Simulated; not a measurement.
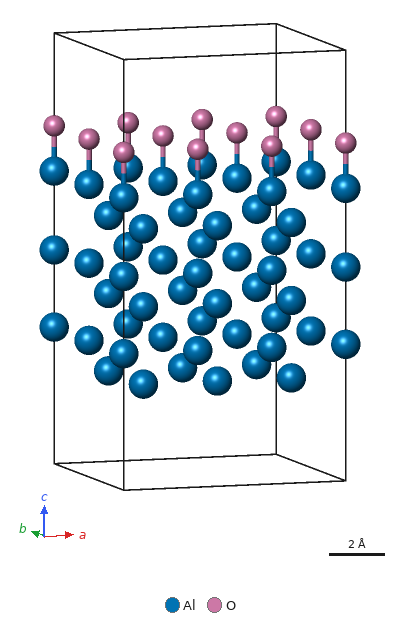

**Figure 1.** The input geometry (ball-and-stick view of the 3 × 2 repeat of the cell, with the vacuum cut short, seen slightly off an axis).

## Single-point calculation, with input and output: Al$_{6}$O

Al$_{6}$O (slab, 7 atoms in the cell), computed with DFT, PBEsol, plane waves, PAW, no spin polarisation.

The structure derives from an entry of the Crystallography Open Database. Figures and captions count atoms from 1; the log counts them from 0 in places.

### The program's output
```
Engine: dft, x86_64-unknown-linux-gnu
Pseudopotentials: kind: paw
Pseudopotential: Al, paw, valence charge 3, recommended cutoff 420 eV (normal), Al.paw
Pseudopotential: O, paw, valence charge 6, recommended cutoff 420 eV (normal), O.paw
Functional definition: PBEsol
  exchange = pbesol_x
  correlation = pbesol_c
Crystal: 7 atoms, lattice volume = 297.573 Å³
Basis set: ecut = 420 eV, 5863 PW (Γ), exchange–correlation on 40×54×360 points (8 copies of the dense FFT grid, shifted against one another)
Bands: 19, of which v1, the nominal top of the filled ones, is band 12 counted from 1 (11 counted from 0)
Symmetry: 4 space group operations
Space group: Pmm2 (ITA 25), of the structure as read, at distance tolerance 6.7e-5 Å
k-points: 24 of 70
Non-local potential: Al, projectors of the file, l = 0: 2, l = 1: 2, l = 2: 1
Non-local potential: O, projectors of the file, l = 0: 2, l = 1: 2, l = 2: 1
PAW form: soft (Blöchl's): semilocal exchange-correlation on the pseudo side does not see the compensation charge
PAW frozen core: Al, regenerated for the run's functional, and the local potential with it (the file was generated under x = pbe(κ = 0.804, μ = 0.2195149727645171), c = pbe(β = 0.06672455060314922))
PAW frozen core: O, regenerated for the run's functional, and the local potential with it (the file was generated under x = pbe(κ = 0.804, μ = 0.2195149727645171), c = pbe(β = 0.06672455060314922))
PAW one-centre angular grid: Al, 110 points (default); XC on 64 Gauss nodes
PAW one-centre angular grid: O, 110 points (default); XC on 64 Gauss nodes
Initial density: superposition of atomic densities (neutral atoms: chi_scale 0, normalization atom), corrected by the library's trained network
Initial wavefunctions: pseudopotential atomic-orbital guess
Functional: x = pbesol(κ = 0.804, μ = 0.12345679012345678), c = pbesol(β = 0.046)
SCF iter   1: F=—  HF=-3705.055920 eV  |F-HF|=—  |Δ(HF+E_count)|=         —  Δρ=4.26e-2  dr2=3.02e1  ethr=1.77e-3  p=-0.389 e·Å  D=-2.37e-1 V/Å  ΔV_dip=6.17 eV  dr2_dipole=1.16e1  V_vac-E_F(+/−)=9.83/3.66 eV  ⟨swp⟩=12.0  Hψ=3005  notcnv=1
efield: sawtooth ramp at fractional position 0.9744 (placed from the atoms, in the widest stretch of the axis that holds none; the zero of the levels goes with the place), width 0.0400; the density the first Hamiltonian is built on has a dipole p = -0.389 e·Å; the dipole correction subtracts the counter field D = -2.37e-1 V/Å, which shifts the + side's vacuum level by +6.17 eV against the − side's; the planar-averaged density in the ramp window peaks in size at 5.9e-6 e/Å³
preconditioner: auto → LDOS  [metal: Δε(μ)=0.043 eV  Ē_g=5.836 eV  σ=0.100 eV  W_gap=0.23  n_scr=28 (ndim 8)  ℏωp=10.1 eV  f_vac=0.532  D(μ)=4.64/eV (n_scr^D=22)  β→1.0]
SCF iter   2: F=—  HF=-3705.787854 eV  |F-HF|=—  |Δ(HF+E_count)|=   7.32e-1  Δρ=2.58e-2  dr2=1.87e1  ethr=1.77e-3  p=-0.224 e·Å  D=-1.36e-1 V/Å  ΔV_dip=3.56 eV  dr2_dipole=3.78e0  V_vac-E_F(+/−)=9.47/5.91 eV  ⟨swp⟩=6.4  Hψ=1751  notcnv=0  defer=13
SCF iter   3: F=—  HF=-3704.596793 eV  |F-HF|=—  |Δ(HF+E_count)|=    1.19e0  Δρ=7.89e-3  dr2=8.75e-1  ethr=1.77e-3  p=-0.342 e·Å  D=-2.08e-1 V/Å  ΔV_dip=5.43 eV  dr2_dipole=7.40e-4  V_vac-E_F(+/−)=9.35/3.92 eV  ⟨swp⟩=6.0  Hψ=1331  notcnv=0  defer=47
SCF iter   4: F=—  HF=-3704.548898 eV  |F-HF|=—  |Δ(HF+E_count)|=   4.79e-2  Δρ=3.03e-3  dr2=9.15e-2  ethr=1.77e-3  p=-0.342 e·Å  D=-2.08e-1 V/Å  ΔV_dip=5.43 eV  dr2_dipole=1.36e-2  V_vac-E_F(+/−)=9.49/4.06 eV  ⟨swp⟩=4.5  Hψ=1040  notcnv=0  defer=14
iter 5 solved again at ethr=7.55e-6 eV; its pass at ethr=3.81e-4 eV (dr2=1.81e-3 eV) is discarded
SCF iter   5: F=—  HF=-3704.546160 eV  |F-HF|=—  |Δ(HF+E_count)|=   2.74e-3  Δρ=4.53e-4  dr2=1.84e-3  ethr=7.55e-6  p=-0.340 e·Å  D=-2.07e-1 V/Å  ΔV_dip=5.40 eV  dr2_dipole=2.23e-4  V_vac-E_F(+/−)=9.50/4.10 eV  ⟨swp⟩=2.4  Hψ=1767  notcnv=0  defer=3
SCF iter   6: F=—  HF=-3704.546048 eV  |F-HF|=—  |Δ(HF+E_count)|=   1.12e-4  Δρ=4.58e-5  dr2=7.41e-5  ethr=7.55e-6  p=-0.340 e·Å  D=-2.07e-1 V/Å  ΔV_dip=5.40 eV  dr2_dipole=5.12e-6  V_vac-E_F(+/−)=9.49/4.09 eV  ⟨swp⟩=2.0  Hψ=774  notcnv=0  defer=2
SCF iter   7: F=—  HF=-3704.546044 eV  |F-HF|=—  |Δ(HF+E_count)|=   4.33e-6  Δρ=1.24e-5  dr2=1.30e-6  ethr=3.09e-7  p=-0.340 e·Å  D=-2.07e-1 V/Å  ΔV_dip=5.40 eV  dr2_dipole=4.20e-8  V_vac-E_F(+/−)=9.50/4.09 eV  ⟨swp⟩=2.5  Hψ=782  notcnv=0  defer=2
SCF iter   8: F=—  HF=-3704.546044 eV  |F-HF|=—  |Δ(HF+E_count)|=   5.92e-7  Δρ=3.55e-6  dr2=3.41e-8  ethr=5.42e-9  p=-0.340 e·Å  D=-2.07e-1 V/Å  ΔV_dip=5.40 eV  dr2_dipole=2.55e-9  V_vac-E_F(+/−)=9.50/4.09 eV  ⟨swp⟩=4.8  Hψ=1086  notcnv=0  defer=2
SCF iter   9: F=-3704.546044 eV  HF=-3704.546044 eV  |F-HF|=2.62e-9  |Δ(HF+E_count)|=   4.04e-9  Δρ=8.46e-7  dr2=2.99e-9  ethr=1.42e-10  p=-0.340 e·Å  D=-2.07e-1 V/Å  ΔV_dip=5.40 eV  dr2_dipole=6.95e-11  V_vac-E_F(+/−)=9.50/4.09 eV  ⟨swp⟩=4.4  Hψ=1135  notcnv=0  defer=1
SCF 1 converged in 9 iterations: F = -3704.546044 eV  dr2 = 2.99e-9
  Residual-converged pass: ⟨swp⟩=4.0  Hψ=1108  notcnv=0  max |occ|·‖R‖ = 6.4e-6 eV (tolerance 6.7e-6 eV)  dr2=3.30e-9  dr2_onsite=1.06e-10  max |Δocc| = 1.4e-9
  greatest PAW one-centre occupation: 0.883 electrons in one spin orbital (limit 2), on the O atom at site 6 (counted from 0), in its partial waves of l = 0
```

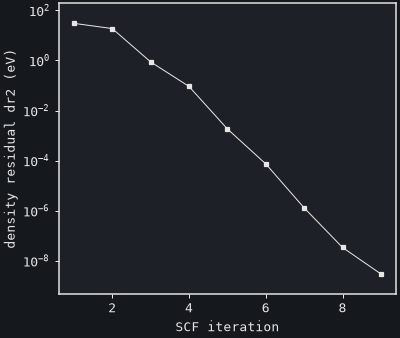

**Figure 2.** Convergence of the self-consistent field: density residual dr2 against the SCF iteration. The residual falls at every step.

```
SCF converged after 9 iterations
Stability not checked: this state was not tested for a lower state beside it, because a direct minimisation reached the state, and no test of it is asked (direct_minimisation; see scf.lower_state_search)
Free energy (F): -3704.546044 eV
Harris-Foulkes:  -3704.546044 eV  (|F-HF|=2.62e-9)
Internal energy: -3704.515844 eV  (E = F + TS)
E sigma→0 (E₀):  -3704.530944 eV
Entropy (-TS):   -0.030201 eV (-4.314 meV/atom)
Fermi energy:    -1.681256 eV
Dipole field:    D = -0.206953 V/Å  (p = -0.340333 e·Å, saw-weighted, corrected)
Work function:   Φ+ = 9.4955 eV   Φ− = 4.0943 eV
Levels:          The Fermi level and band energies are counted from a zero that moves with the ramp; work functions are not
--- Per-component energies (eV) ---
  E_band       = -150.972773
  E_kinetic    = 303.125292
  E_local      = -7217.090642  (includes V_loc(G=0)·N_el)
  E_nonlocal   = 112.077069
  E_hartree    = 3483.252228
  E_xc         = -304.304479
  E_vxc        = -261.701429  (∫ρ·V_xc dr)
  E_paw        = -2879.730838  (= ΣΔE_a)
  E_vpaw       = -56.284033  (= ΣTr[D̂ρ^β])
  E_aug_tail   = 0.002274  (compensation charges beyond the density's cutoff)
  E_efield     = 0.035216  (sawtooth field / dipole correction)
  E_vefield    = 2.396106  (∫n·V_field dr)
  E_ewald      = 2797.967912
  E_core_change = 0.150122  (= ΣΔE_core)
  E_smearing   = -0.030201  (= −TS)
  E_closure    = 0.000000  (closes the sum)
  Σ components = -3704.546044   (vs F -3704.546044, Δ=0.00e0)
--- Forces (eV/Å), atoms counted from 1 ---
  atom   1  Al     0.00000000     0.00000000     0.20024840
  atom   2  Al     0.00000000     0.00000000    -0.19029597
  atom   3  Al     0.00000000     0.00000000    -0.00834878
  atom   4  Al     0.00000000     0.00000000    -0.00406353
  atom   5  Al     0.00000000     0.00000000     0.00092246
  atom   6  Al     0.00000000     0.00000000     0.00916011
  atom   7  O      0.00000000     0.00000000    -0.00756084
  max |Σ_I F_I| component: 6.19e-5 eV/Å
--- Band table (eV; the first three rows and the last of 24) ---
  k-point 0: bands = ["-17.9021", "-12.4853", "-11.0747", "-9.0095", "-6.4650", "-4.2422", "-4.1747", "-3.1016", "-2.8357", "-2.7991", "-2.4499", "-1.4426", "-1.4121", "-0.8211", "-0.2594", "0.8123", "1.7435", "2.1065", "3.0730"]
  k-point 1: bands = ["-17.8965", "-12.2992", "-10.8919", "-8.8344", "-6.3487", "-5.9066", "-4.6784", "-4.0166", "-3.1909", "-2.5333", "-2.1004", "-1.4399", "-0.7832", "-0.1828", "0.3216", "0.6530", "2.2468", "2.6680", "3.1723"]
  k-point 2: bands = ["-17.8840", "-11.7425", "-10.3457", "-8.3257", "-7.9021", "-6.5272", "-5.8438", "-4.5663", "-3.8977", "-2.8617", "-2.2999", "-1.4339", "-1.2840", "0.3362", "1.5420", "2.1162", "2.8729", "3.4481", "3.7420"]
  k-point 23: bands = ["-17.4495", "-6.3974", "-6.3921", "-5.2288", "-5.1745", "-5.0555", "-5.0359", "-4.2774", "-4.0067", "-3.6723", "-3.2691", "-3.0798", "-2.5269", "-2.3107", "-1.5428", "-1.4730", "-0.5291", "-0.0209", "0.6039"]
```

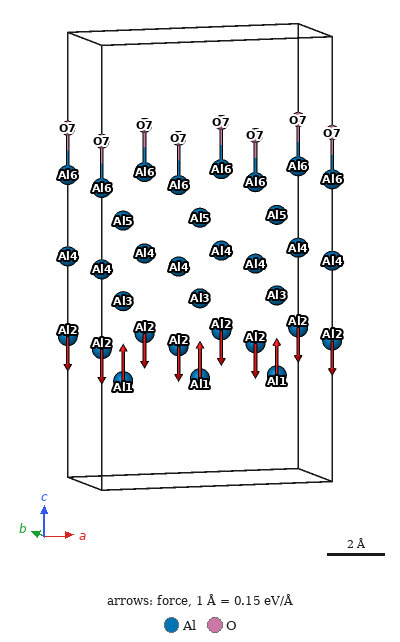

**Figure 3.** Forces on the atoms as red arrows (ball-and-stick view of the 3 × 1 repeat of the cell, with the vacuum cut short, seen slightly off an axis; atoms are numbered from 1 in the order of the input); the smallest are left out. The largest act on Al1 (0.20 eV/Å); Al2 (0.19 eV/Å). The geometry is not a stationary point of this energy.

This output came from the following input.

### Input file
```yaml
crystal:
  lattice:
    - [2.8394270062, 0.0, 0.0]
    - [0.0, 4.0155561815, 0.0]
    - [0.0, 0.0, 26.0985675155]
  atoms:
    - { symbol: Al, position: [0.5, 0.5, 0.3256883733] }
    - { symbol: Al, position: [0.0, 0.0, 0.3800865123] }
    - { symbol: Al, position: [0.5, 0.5, 0.4344846513] }
    - { symbol: Al, position: [0.0, 0.0, 0.4886588964] }
    - { symbol: Al, position: [0.5, 0.5, 0.5442376018] }
    - { symbol: Al, position: [0.0, 0.0, 0.5995080398] }
    - { symbol: O, position: [0.0, 0.0, 0.6631907434] }
basis:
  ecutwfc: 420
kpoints:
  mp_grid: { grid: [10, 7, 1] }
hamiltonian:
  xc: pbesol
scf:
  occupations: { method: gaussian, width: 0.1 }
  algorithm: direct_min
output:
  forces: true
  eigenvalues: true
efield:
  axis: 3
  dipole_correction: true
  ramp_width: 0.04
```

Launched with:
```bash
dft run input.yaml --threads 1 --pin off --max-ram 2560MiB --backend cpu --events-out ev --progress --plain --runs-dir out
```

### Key numbers

```json
{"quantity": "outcome", "value": "converged"}
{"quantity": "electrons treated", "value": "24"}
{"quantity": "free energy", "value": "−3704.5460 eV"}
{"quantity": "Fermi energy", "value": "−1.681 eV"}
{"quantity": "gap on the k-point mesh", "value": "none (metallic)"}
{"quantity": "largest force (length of the vector)", "value": "0.200 eV/Å"}
{"quantity": "hardware", "value": "1 thread of Intel Xeon (Granite Rapids), 96 GiB of memory available, shared host"}
{"quantity": "wall time", "value": "35 s"}
{"quantity": "peak memory", "value": "0.56 GiB"}
```

Settings chosen away from the usual ones: scf.algorithm set to direct_min.
